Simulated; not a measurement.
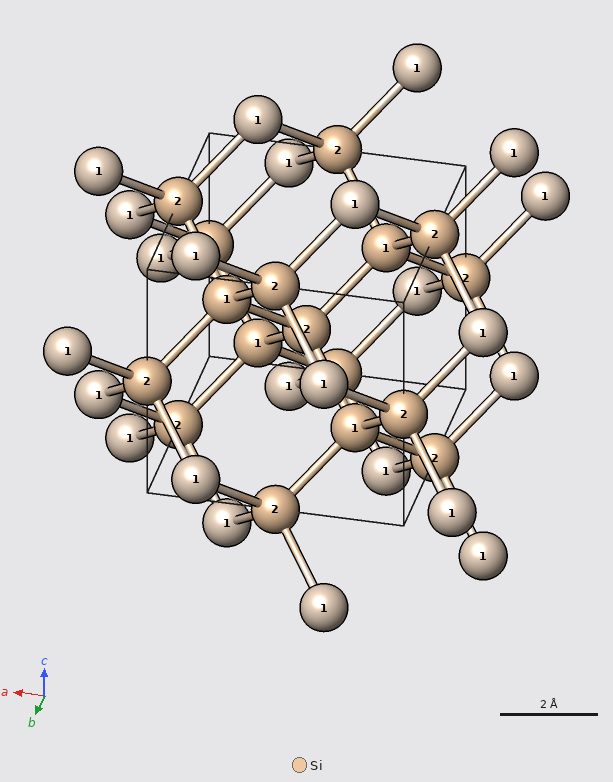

Figure 1. The structure (ball-and-stick view of the cell 4 times as large as that of the calculation, set on its symmetry axes, seen at an oblique angle; neighbours outside the cell are drawn fainter; atoms are numbered from 1 in the order of the input).

## Si: single-point calculation

- system: Si (Fd-3m, 2 atoms in the cell)
- method: DFT PBE, scalar-relativistic, plane waves, PAW, no spin polarisation

The structure derives from a Materials Project entry. Figures and captions count atoms from 1; the log counts them from 0 in places.

The program's output:
```
Engine: dft, aarch64-unknown-linux-gnu
Pseudopotentials: kind: paw
Pseudopotential: Si, paw, valence charge 4, recommended cutoff 420 eV (normal), Si.paw
Functional definition: PBE
  parameter kappa = 0.804
  parameter beta = 0.06672455060314922
  exchange = pbe_x(kappa = kappa, mu = beta*pi^2/3)
  correlation = pbe_c(beta = beta)
Crystal: 2 atoms, lattice volume = 40.330 Å³
Basis set: ecut = 420 eV, 749 PW (Γ), exchange–correlation on 54×54×54 points (8 copies of the dense FFT grid, shifted against one another)
Bands: 8, of which v1, the nominal top of the filled ones, is band 4 counted from 1 (3 counted from 0)
Symmetry: 48 space group operations
Space group: Fd-3m (ITA 227), of the structure as read, at distance tolerance 3.4e-5 Å
k-points: 16 of 216
Non-local potential: Si, projectors of the file, l = 0: 2, l = 1: 2, l = 2: 2
PAW form: soft (Blöchl's): semilocal exchange-correlation on the pseudo side does not see the compensation charge
PAW one-centre angular grid: Si, 110 points (default); XC on 64 Gauss nodes
Initial density: superposition of atomic densities (neutral atoms: chi_scale 0, normalization atom), corrected by the library's trained network
Initial wavefunctions: pseudopotential atomic-orbital guess
Functional: x = pbe(κ = 0.804, μ = 0.2195149727645171), c = pbe(β = 0.06672455060314922)
SCF iter   1: F=—  HF=-1271.593690 eV  |F-HF|=—  |Δ(HF+E_count)|=         —  Δρ=8.96e-4  dr2=1.62e-4  ethr=1.77e-3  ⟨swp⟩=5.5  Hψ=1098  notcnv=0
preconditioner: auto → none  [insulator: Δε(μ)=0.723 eV  Ē_g=9.446 eV  σ=0.100 eV  W_gap=1.00  n_scr=8 (ndim 8)  ℏωp=16.5 eV  f_vac=0.000  D(μ)=0.00/eV (n_scr^D=0)  ε∞_Penn≈4.1]
SCF iter   2: F=—  HF=-1271.594004 eV  |F-HF|=—  |Δ(HF+E_count)|=   3.14e-4  Δρ=3.99e-4  dr2=3.19e-5  ethr=2.03e-6  ⟨swp⟩=2.2  Hψ=320  notcnv=0
SCF iter   3: F=—  HF=-1271.594044 eV  |F-HF|=—  |Δ(HF+E_count)|=   4.02e-5  Δρ=7.63e-5  dr2=1.72e-6  ethr=3.98e-7  ⟨swp⟩=2.1  Hψ=189  notcnv=0
SCF iter   4: F=—  HF=-1271.594045 eV  |F-HF|=—  |Δ(HF+E_count)|=   3.60e-7  Δρ=3.28e-5  dr2=3.22e-7  ethr=2.15e-8  ⟨swp⟩=1.0  Hψ=128  notcnv=0
iter 5 did not close the SCF: its close was put off for the readings that it lacked (scf_convergence_deferred on its scf_iter line)
SCF iter   5: F=-1271.594045 eV  HF=-1271.594045 eV  |F-HF|=7.00e-10  |Δ(HF+E_count)|=   8.94e-8  Δρ=1.17e-6  dr2=3.12e-10  ethr=4.02e-9  ⟨swp⟩=2.4  Hψ=196  notcnv=0
SCF iter   6: F=-1271.594045 eV  HF=-1271.594045 eV  |F-HF|=1.82e-12  |Δ(HF+E_count)|=  5.77e-10  Δρ=8.14e-8  dr2=1.63e-12  ethr=3.90e-12  ⟨swp⟩=1.0  Hψ=384  notcnv=0
SCF 1 converged in 6 iterations: F = -1271.594045 eV  dr2 = 1.63e-12
  greatest PAW one-centre occupation: 0.632 electrons in one spin orbital (limit 2), on the Si atom at site 1 (counted from 0), in its partial waves of l = 0
SCF converged after 6 iterations
Free energy (F): -1271.594045 eV
Harris-Foulkes:  -1271.594045 eV  (|F-HF|=1.82e-12)
Internal energy: -1271.594045 eV  (E = F + TS)
E sigma→0 (E₀):  -1271.594045 eV
Fermi energy:    6.515569 eV
--- Per-component energies (eV) ---
  E_band       = 8.967043
  E_kinetic    = 80.715014
  E_local      = -55.345528  (includes V_loc(G=0)·N_el)
  E_nonlocal   = 51.908520
  E_hartree    = 15.060539
  E_xc         = -110.337584
  E_vxc        = -93.440099  (∫ρ·V_xc dr)
  E_paw        = -1025.609057  (= ΣΔE_a)
  E_vpaw       = -4.991959  (= ΣTr[D̂ρ^β])
  E_aug_tail   = 0.000012  (compensation charges beyond the density's cutoff)
  E_ewald      = -227.985960
  E_smearing   = -0.000000  (= −TS)
  E_closure    = 0.000000  (closes the sum)
  Σ components = -1271.594045   (vs F -1271.594045, Δ=0.00e0)
--- Forces (eV/Å), atoms counted from 1 ---
  atom   1  Si     0.00000000     0.00000000    -0.00000000
  atom   2  Si    -0.00000000    -0.00000000    -0.00000000
  max |Σ_I F_I| component: 1.85e-17 eV/Å
--- Stress (GPa, compression-positive) ---
        1.405458       0.000000      -0.000000
        0.000000       1.405458      -0.000000
       -0.000000      -0.000000       1.405458
  P = ⅓ Tr σ = 1.4055 GPa (14.055 kbar)
--- Band table (eV; the first three rows and the last of 16) ---
  k-point 0: bands = ["-5.7515", "6.1624", "6.1624", "6.1624", "8.7170", "8.7170", "8.7170", "9.4446"]
  k-point 1: bands = ["-5.3924", "3.7862", "5.7145", "5.7145", "8.4864", "9.3608", "9.3608", "11.5520"]
  k-point 2: bands = ["-4.3836", "0.8487", "5.1669", "5.1669", "7.8969", "9.6623", "9.6623", "13.9963"]
  k-point 15: bands = ["-1.5149", "-1.5149", "2.5448", "2.5448", "8.9080", "8.9080", "12.8946", "12.8946"]
```

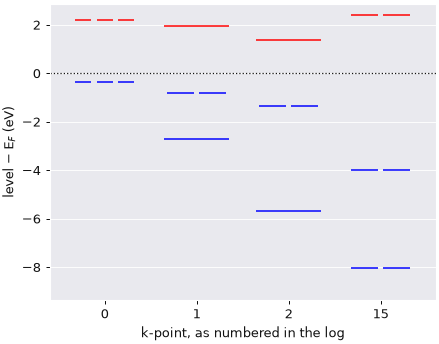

Figure 2. Kohn–Sham levels near the Fermi level (dotted) at the few k-points that the log prints; levels within 0.02 eV of each other stand side by side. Among these points the highest filled and lowest empty levels are 1.73 eV apart; the gap on the full mesh, 0.72 eV, has an edge at a point that isn't printed.

This output came from the following input.

Input:
```yaml
crystal:
  lattice:
    - [0.0, 2.72185119, 2.72185119]
    - [2.72185119, 0.0, 2.72185119]
    - [2.72185119, 2.72185119, 0.0]
  atoms:
    - { symbol: Si, position: [0.75, 0.75, 0.75] }
    - { symbol: Si, position: [0.5, 0.5, 0.5] }
basis:
  ecutwfc: 420
kpoints:
  mp_grid: { grid: [6, 6, 6] }
hamiltonian:
  xc: pbe
scf:
  occupations: { method: gaussian, width: 0.1 }
output:
  forces: true
  stress: true
  eigenvalues: true
```

Command:
```bash
dft run input.yaml --threads 4 --pin off --max-ram 10240MiB --backend cpu --events-out ev --progress --plain --runs-dir out
```

Key numbers:

| quantity | value |
| --- | --- |
| outcome | converged |
| space group (tolerance 0.01 Å) | Fd-3m (227) |
| electrons treated | 8 |
| free energy | −1271.5940 eV |
| Fermi energy | 6.516 eV |
| gap on the k-point mesh | 0.72 eV |
| pressure | 1.41 GPa |
| largest force (length of the vector) | under 0.001 eV/Å |
| hardware | 4 threads of Arm Neoverse N1, 24 GiB of memory available, shared host |
| wall time | 0.95 s (CPU time 1.5 s) |
| peak memory | 0.26 GiB |
